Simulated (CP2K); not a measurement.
# C2H4 (SMILES C=C): a chain of runs

Aim: the excited states (PBE/def2-SVP), then the excited states, then the vertical excitations, then the excited states, then the vertical excitations of C2H4. The setting varied is the number of roots. 

Program for the calculation: CP2K 2026.2.

**What is known from experiment.**

Ethylene is a planar molecule of D₂h symmetry, its two CH₂ groups joined by a σ and a π bond, and the spin–spin couplings map this framework. They were measured by ¹³C NMR on gaseous, doubly enriched ¹³C₂H₄ at room temperature and extrapolated to zero density. The one-bond couplings are ¹J(C,C) = 67.92 ± 0.02 Hz and ¹J(C,H) = 156.03 ± 0.02 Hz, and ²J(C,H) is −2.55 Hz [1]. Between protons the coupling is 2.53 Hz within a CH₂ group, 11.81 Hz cis and 19.18 Hz trans across the double bond, each ± 0.02 Hz [1]. The absolute shieldings of the isolated molecule, referenced to external liquid TMS, are 64.367 ± 0.003 ppm for ¹³C and 25.462 ± 0.002 ppm for ¹H [1].

The molecular symmetry divides the vibrations into infrared-active and infrared-inactive sets. Gas-phase fundamentals quoted from earlier work include the active modes ν₇ (CH₂ wag) at 949.3, ν₁₂ (CH₂ scissoring) at 1443.5, ν₁₁ (CH stretch) at 2988.7 and ν₉ (CH stretch) at 3105.5 cm⁻¹, and the inactive ν₈ at 943 and ν₃ (scissoring) at 1342 cm⁻¹ [4]. Anharmonicity is decisive for the CH stretches, whose harmonic wavenumbers lie higher by roughly 150 cm⁻¹.

Condensed surroundings move these bands unevenly. For ethylene held in a type I clathrate hydrate at 6 K, tentative assignments put ν₇ at 949.54, a component of ν₁₂ at 1434.79, ν₁₁ at 2974.33 and ν₉ at 3090.16 cm⁻¹ [4]. The wag is thus almost unmoved, while the CH stretches fall by 14–15 cm⁻¹. Bands tentatively given to ν₈ (937.25), ν₄ (1023.79), ν₆ (1222.66) and ν₃ (1338.13 cm⁻¹) also appear there [4], presumably because the water cage lowers the symmetry. Ethylene formed by adding hydrogen atoms to C₂H₂ ice at 10 K shows ν₇ at 956 and ν₁₂ at 1437 cm⁻¹ in reflection–absorption spectra [3]; the wag is here about 7 cm⁻¹ above its gas value.

Ethylene gas flowing in argon over activated carbon gave bands at 950, 1420, 2970 and 3129 cm⁻¹ [5]. The first agrees with ν₇. The others lie 19–24 cm⁻¹ from the nearest infrared-active gas-phase fundamentals listed here, possibly because they mark maxima of rotational envelopes, and are doubtful as band origins.

The π electrons give rise to the first strong absorption in the vacuum ultraviolet. At 1 mbar, ethylene gas shows a doublet with peaks at 172.8 and 174.1 nm [6], or 7.1–7.2 eV. The peaks stand on a continuum, and added argon shifts them to the red [6]. They fall where the π→3s Rydberg transition is known to begin, overlapping the broad π→π* band, so neither is a vertical π→π* energy.

Although it has no dipole moment, the neutral molecule binds a positron: resonant annihilation in low-pressure gas gives a binding energy of 20 ± 10 meV, the wide error bar reflecting additional uncertainties in the measurement [2].

Sources

[1] "Gas-Phase Studies of NMR Shielding and Indirect Spin–Spin Coupling in 13C-Enriched Ethane and Ethylene" (2024, doi:10.3390/molecules29184460)
[2] "Effect of chlorination on positron binding to hydrocarbons: experiment and theory" (2021, arXiv:2104.05338)
[3] "Formation of complex molecules in translucent clouds: Acetaldehyde, vinyl alcohol, ketene, and ethanol via nonenergetic processing of C2H2 ice" (2020, arXiv:2002.06971)
[4] "Infrared spectroscopy of clathrate hydrates for planetary science: the ethylene case" (2021, arXiv:2104.07107)
[5] "Ethylene Elimination Using Activated Carbons Obtained from Baru (Dipteryx alata vog.) Waste and Impregnated with Copper Oxide" (2024, doi:10.3390/molecules29122717)
[6] "Absorption spectroscopy of xenon and ethylene-noble gas mixtures at high pressure: Towards Bose-Einstein condensation of vacuum ultraviolet photons" (2016, arXiv:1608.00502)

This is context; the session makes no direct comparison.

## Step 1: Starting point

The species is C2H4 (6 atoms), meant as a singlet with charge 0. As SMILES, `C=C`. Geometry: relaxed at PBE0-D4/def2-TZVP.

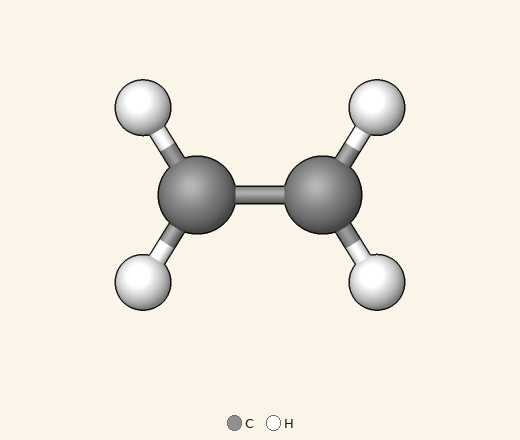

The structure, seen from a chosen angle (carbon grey, hydrogen white).

## Step 2: The excited states at PBE/def2-SVP (dipole form LENGTH) (run 1)

Contents of job.inp:

```
&FORCE_EVAL
 METHOD Quickstep
 &DFT
  BASIS_SET_FILE_NAME ./def2_svp.basis
  POTENTIAL_FILE_NAME POTENTIAL
  # Quickstep
  &QS
   METHOD GAPW
   EPS_DEFAULT 1.0E-10
  &END QS
  # plane-wave cutoff in Ry
  &MGRID
   CUTOFF 280
   REL_CUTOFF 50
   NGRIDS 4
  &END MGRID
  # isolated system
  &POISSON
   PERIODIC NONE
   POISSON_SOLVER WAVELET
  &END POISSON
  # SCF settings
  &SCF
   SCF_GUESS ATOMIC
   EPS_SCF 1.0E-06
   MAX_SCF 150
   &DIAGONALIZATION
    ALGORITHM STANDARD
   &END DIAGONALIZATION
   &MIXING
    METHOD PULAY_MIXING
    ALPHA 0.4
    NBUFFER 4
   &END MIXING
  &END SCF
  &XC
   &XC_FUNCTIONAL
    &GGA_X_PBE
    &END GGA_X_PBE
    &GGA_C_PBE
    &END GGA_C_PBE
   &END XC_FUNCTIONAL
  &END XC
  &PRINT
   &MOMENTS
    PERIODIC F
    REFERENCE COM
    MAX_MOMENT 1
   &END MOMENTS
   &MO ON
    ENERGIES T
    OCCUPATION_NUMBERS T
    NDIGITS 6
    &EACH
     QS_SCF 0
    &END EACH
    ADD_LAST NUMERIC
   &END MO
   &HIRSHFELD OFF
   &END HIRSHFELD
  &END PRINT
 &END DFT
 &SUBSYS
  # vacuum box
  &CELL
   ABC 9.8 9.8 9.8
   PERIODIC NONE
  &END CELL
  &COORD
   UNIT bohr
   C     -0.1652377    -1.2093113    -0.2698907
   C      0.1653321     1.2093113     0.2698718
   H      0.0604334    -2.6696917     1.1507298
   H     -0.6754637    -1.8313336    -2.1552326
   H     -0.0606413     2.6696917    -1.1506731
   H      0.6755960     1.8313147     2.1551949
  &END COORD
  &TOPOLOGY
   &CENTER_COORDINATES
   &END CENTER_COORDINATES
  &END TOPOLOGY
  &KIND C
   BASIS_SET def2-SVP
   POTENTIAL ALL
  &END KIND
  &KIND H
   BASIS_SET def2-SVP
   POTENTIAL ALL
  &END KIND
 &END SUBSYS
 &PROPERTIES
  &TDDFPT
   NSTATES 1
   MAX_ITER 50
   CONVERGENCE [eV] 1.0E-04
   &DIPOLE_MOMENTS
    DIPOLE_FORM LENGTH
   &END DIPOLE_MOMENTS
  &END TDDFPT
 &END PROPERTIES
&END FORCE_EVAL
&GLOBAL
 PROJECT job
 RUN_TYPE ENERGY
 PRINT_LEVEL MEDIUM
&END GLOBAL
```

Command:

```
$ OMP_NUM_THREADS=2 cp2k.psmp job.inp > job.out
```

Output, cut to the lines that bear on the results:

```text
CP2K| version string:                                       CP2K version 2026.2
[...]
 GLOBAL| Method name                                                        CP2K
[...]
 GLOBAL| Run type                                                         ENERGY
[...]
 DFT| Spin restricted Kohn-Sham (RKS) calculation                            RKS
 DFT| Multiplicity                                                             1
[...]
 DFT| Charge                                                                   0
[...]
 FUNCTIONAL| GGA_X_PBE:
[...]
 FUNCTIONAL| GGA_C_PBE:
[...]
 QS| Method:                                                                GAPW
[...]
 QS| Density cutoff [a.u.]:                                                140.0
[...]
 QS| Relative density cutoff [a.u.]:                                        25.0
[...]
                             - Atoms:                                          6
[...]
                             - Spherical basis functions:                     48
[...]
 Number of electrons:                                                         16
[...]
     1 NoMix/Diag. 0.40E+00    0.7     0.46751579       -78.5585044565 -7.86E+01
[...]
    15 Pulay/Diag. 0.40E+00    0.4     0.00000079       -78.4101182713 -1.22E-05
  *** SCF run converged in    15 steps ***
[...]
  Overlap energy of the core charge distribution:               0.00000981692285
  Self energy of the core charge distribution:                -63.86738907357999
  Core Hamiltonian energy:                                    -12.64240144683648
  Hartree energy:                                              26.06746550080038
  Exchange-correlation energy:                                 -5.42018748437210
[...]
  Dipole moment [Debye]
    X= -0.8850164E-04 Y=  0.1339789E-04 Z=  0.2227183E-04  Total=      0.0000922
[...]
 TDDFPT|                               1        48         8        40        48
[...]
 ENERGY| Total FORCE_EVAL ( QS ) energy [hartree]            -78.410118271322617
[...]
```

Run time: 9.9 s. Hardware: 2 threads of Arm Neoverse V1, shared host; peak memory 0.84 GiB.

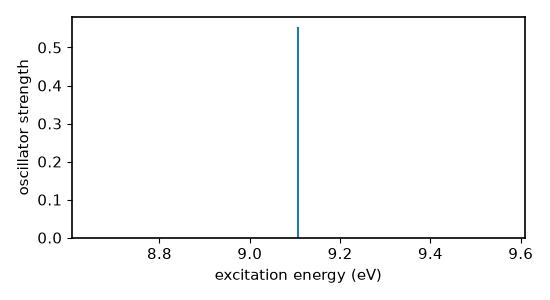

Vertical excitations as sticks.

(Continued in part 2 of 4.)
